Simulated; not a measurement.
## Single-point calculation of SnSb

System: SnSb (R-3m, 2 atoms in the cell).
Method: DFT, PBE, all-electron LAPW, scalar-relativistic, no spin polarisation.

The structure derives from an entry of the Crystallography Open Database. It belongs to a series of runs on one base structure; here: x and y stretched by -1 %, z held.

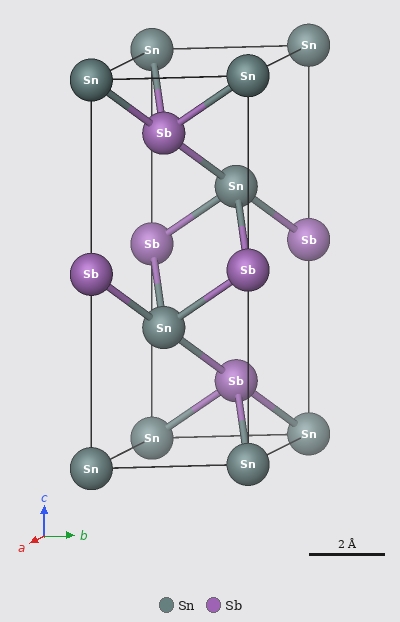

**Figure 1.** The structure (ball-and-stick view of the cell 3 times as large as that of the calculation, set on its symmetry axes, seen slightly off an axis). An atom can appear more than once, as a periodic image. Near neighbours in the periodic cell (some may lie outside the picture): Sn has 6 Sb at 3.04 Å; Sb has 6 Sn at 3.04 Å.

### Input file
```yaml
crystal:
  lattice:
    - [2.1318797897, 1.2308413705, 3.5737475825]
    - [-2.1318797897, 1.2308413705, 3.5737475825]
    - [0.0, -2.4616827409, 3.5737475825]
  atoms:
    - { symbol: Sn, position: [0.0, 0.0, 0.0] }
    - { symbol: Sb, position: [0.5, 0.5, 0.5] }
kpoints:
  mp_grid: { grid: [12, 12, 12] }
scf:
  occupations: { method: fermi_dirac, width: 0.05 }
hamiltonian:
  xc: pbe
  pseudopotentials: { kind: all_electron, lapw: { basis_error: 0.0005 } }
output:
  forces: true
  stress: true
  eigenvalues: true
```

Machine: 1 thread of Intel Xeon @ 2.50GHz (Skylake/Cascade Lake), 32 GiB of memory available, shared host.

Command:
```bash
dft run input.yaml --threads 1 --pin off --max-ram 2048MiB --backend cpu --events-out ev --progress --plain --runs-dir out
```

### What the program printed
```
LAPW: plane waves up to 7.653 Å⁻¹, error target 5.0e-4 eV per atom; small_component_spin mean_spin; Sn in spheres of 1.526 Å, 22 of its electrons in bands, Dirac shells []; Sb in spheres of 1.516 Å, 23 of its electrons in bands, Dirac shells [] (how accurate: hamiltonian.pseudopotentials.lapw.basis_error, Limitations)
Engine: dft, x86_64-unknown-linux-gnu
Pseudopotentials: kind: all_electron
Pseudopotential: Sn, LAPW, valence charge 22, lapw/all_electron/scalar/gaussian/Sn, Koelling and Harmon's equation, gaussian nucleus
Pseudopotential: Sb, LAPW, valence charge 23, lapw/all_electron/scalar/gaussian/Sb, Koelling and Harmon's equation, gaussian nucleus
Functional definition: PBE
  parameter kappa = 0.804
  parameter beta = 0.06672455060314922
  exchange = pbe_x(kappa = kappa, mu = beta*pi^2/3)
  correlation = pbe_c(beta = beta)
Crystal: 2 atoms, lattice volume = 56.265 Å³
Basis set: ecut = 223.17060841590686 eV, 423 PW (Γ), exchange–correlation at level 2
Bands: 27, of which v1, the nominal top of the filled ones, is band 23 counted from 1 (22 counted from 0)
Symmetry: 12 space group operations
Space group: R-3m (ITA 166), of the structure as read, at distance tolerance 3.8e-5 Å
k-points: 189 of 1728
Non-local potential: Sn, projectors of the file, none
Non-local potential: Sb, projectors of the file, none
Initial density: superposition of atomic densities (chi_scale 0.1, normalization cell, long waves kept (reshape's long-wave potential 0.00 eV rms))
Initial wavefunctions: plane waves of lowest kinetic energy (no species holds an atomic orbital)
Functional: x = pbe(κ = 0.804, μ = 0.2195149727645171), c = pbe(β = 0.06672455060314922)
iter 1 solved again at ethr=1.80e-4 eV; its pass at ethr=1.00e-1 eV (dr2=8.10e-2 eV) is discarded
SCF iter   1: F=—  HF=-344457.605987 eV  |F-HF|=—  |Δ(HF+E_count)|=         —  Δρ=1.10e-2  dr2=8.14e-2  ethr=1.80e-4  ⟨swp⟩=3.0  Hψ=33827  notcnv=0
preconditioner: auto → Kerker (q_TF=auto, 2.629 Å⁻¹)  [metal: Δε(μ)=0.028 eV  Ē_g=17.501 eV  σ=0.050 eV  W_gap=0.14  n_scr=14 (ndim 8)  ℏωp=21.6 eV  f_vac=0.003  D(μ)=0.85/eV (n_scr^D=0)]
SCF iter   2: F=—  HF=-344457.590038 eV  |F-HF|=—  |Δ(HF+E_count)|=   1.59e-2  Δρ=7.33e-3  dr2=3.81e-2  ethr=1.80e-4  ⟨swp⟩=2.0  Hψ=15702  notcnv=0
SCF iter   3: F=—  HF=-344457.592293 eV  |F-HF|=—  |Δ(HF+E_count)|=   2.26e-3  Δρ=3.78e-3  dr2=1.22e-2  ethr=8.47e-5  ⟨swp⟩=2.0  Hψ=15276  notcnv=0
SCF iter   4: F=—  HF=-344457.593251 eV  |F-HF|=—  |Δ(HF+E_count)|=   9.58e-4  Δρ=1.42e-3  dr2=2.15e-3  ethr=2.72e-5  ⟨swp⟩=2.0  Hψ=15277  notcnv=0
SCF iter   5: F=—  HF=-344457.593462 eV  |F-HF|=—  |Δ(HF+E_count)|=   2.11e-4  Δρ=4.83e-4  dr2=2.17e-4  ethr=4.77e-6  ⟨swp⟩=2.0  Hψ=15275  notcnv=0
SCF iter   6: F=—  HF=-344457.593465 eV  |F-HF|=—  |Δ(HF+E_count)|=   3.14e-6  Δρ=2.94e-4  dr2=6.08e-5  ethr=4.83e-7  ⟨swp⟩=2.1  Hψ=15239  notcnv=0
SCF iter   7: F=—  HF=-344457.593502 eV  |F-HF|=—  |Δ(HF+E_count)|=   3.62e-5  Δρ=9.60e-5  dr2=7.18e-6  ethr=1.35e-7  ⟨swp⟩=3.0  Hψ=16022  notcnv=0
iter 8 solved again at ethr=1.40e-9 eV; its pass at ethr=1.59e-8 eV (dr2=6.28e-7 eV) is discarded
SCF iter   8: F=—  HF=-344457.593507 eV  |F-HF|=—  |Δ(HF+E_count)|=   5.23e-6  Δρ=2.35e-5  dr2=6.28e-7  ethr=1.40e-9  ⟨swp⟩=2.0  Hψ=26650  notcnv=0
SCF iter   9: F=-344457.593507 eV  HF=-344457.593507 eV  |F-HF|=5.94e-9  |Δ(HF+E_count)|=   1.18e-7  Δρ=8.00e-6  dr2=6.19e-8  ethr=1.40e-9  ⟨swp⟩=2.2  Hψ=15256  notcnv=0
SCF 1 converged in 9 iterations: F = -344457.593507 eV  dr2 = 6.19e-8
SCF converged after 9 iterations
Free energy (F): -344457.593507 eV
Harris-Foulkes:  -344457.593507 eV  (|F-HF|=5.94e-9)
Internal energy: -344457.585500 eV  (E = F + TS)
E sigma→0 (E₀):  -344457.589503 eV
Entropy (-TS):   -0.008006 eV (-4.003 meV/atom)
Fermi energy:    13.287393 eV
--- Per-component energies (eV) ---
  E_band       = -1590.107991
  E_kinetic    = 362657.176084
  E_xc         = -9142.058172
  E_electrostatic = -697972.703412  (all electrons and nuclei)
  E_smearing   = -0.008006  (= −TS)
  E_closure    = 0.000000  (closes the sum)
  E_atoms      = -344449.674827  (free atoms, spherical and without spin; not in F)
  Σ components = -344457.593507   (vs F -344457.593507, Δ=0.00e0)
  Basis errors (estimates in eV, not in F): energy 1.7e-4 per atom: plane waves 1.6e-4 (8.7e-5 summed), levels above the bands 2.7e-49, relativity 1.2e-8, radial functions 8.8e-6, core shells 2.6e-9; eigenvalues (radial functions only) 6.8e-7; not estimated: angular momenta, meshes, grids; target (lapw.basis_error) 5.0e-4; muffin-tin radii Sn 1.526 Å, Sb 1.516 Å
--- Forces (eV/Å), atoms counted from 1 ---
  atom   1  Sn     0.00000000     0.00000000     0.00000000
  atom   2  Sb     0.00000000     0.00000000     0.00000000
  max |Σ_I F_I| component: 2.63e-30 eV/Å
--- Stress (GPa, compression-positive) ---
        3.251669       0.000000       0.000000
        0.000000       3.251669      -0.000000
        0.000000      -0.000000       2.527439
  P = ⅓ Tr σ = 3.0103 GPa (30.103 kbar)
--- Band table (eV; the first three rows and the last of 189) ---
  k-point 0: bands = ["-130.7589", "-116.1914", "-83.7297", "-83.7276", "-83.7276", "-71.9771", "-71.9771", "-71.9751", "-15.5521", "-15.5521", "-15.5405", "-15.5378", "-15.5378", "-8.2110", "-8.2110", "-8.2008", "-8.2008", "-8.2007", "1.3733", "11.0174", "12.2366", "12.5644", "12.5644", "17.8797", "17.8797", "17.9801", "18.4695"]
  k-point 1: bands = ["-130.7589", "-116.1914", "-83.7297", "-83.7276", "-83.7276", "-71.9771", "-71.9771", "-71.9751", "-15.5519", "-15.5519", "-15.5403", "-15.5377", "-15.5375", "-8.2120", "-8.2117", "-8.2007", "-8.2004", "-8.2002", "1.4544", "10.3295", "12.2827", "12.5692", "13.0323", "17.4599", "17.4946", "17.5978", "18.5817"]
  k-point 2: bands = ["-130.7589", "-116.1914", "-83.7297", "-83.7276", "-83.7276", "-71.9771", "-71.9771", "-71.9751", "-15.5514", "-15.5514", "-15.5396", "-15.5374", "-15.5367", "-8.2148", "-8.2139", "-8.2007", "-8.1989", "-8.1985", "1.6964", "9.1417", "12.3355", "12.5944", "13.6513", "16.6261", "16.6306", "16.9252", "18.6436"]
  k-point 188: bands = ["-130.7589", "-116.1914", "-83.7297", "-83.7276", "-83.7276", "-71.9771", "-71.9771", "-71.9752", "-15.5491", "-15.5491", "-15.5385", "-15.5345", "-15.5345", "-8.2258", "-8.2258", "-8.1993", "-8.1925", "-8.1925", "3.5733", "4.9993", "13.2030", "13.2030", "14.3015", "14.3015", "14.7537", "15.1506", "22.6528"]
```

### Results in brief

```csv
quantity,value
outcome,converged
space group (tolerance 0.01 Å),R-3m (166)
electrons in bands (core shells apart),45
free energy,−344457.5935 eV
Fermi energy,13.287 eV
pressure,3.01 GPa
largest force (length of the vector),under 0.001 eV/Å
wall time,56 s
peak memory,0.83 GiB
```
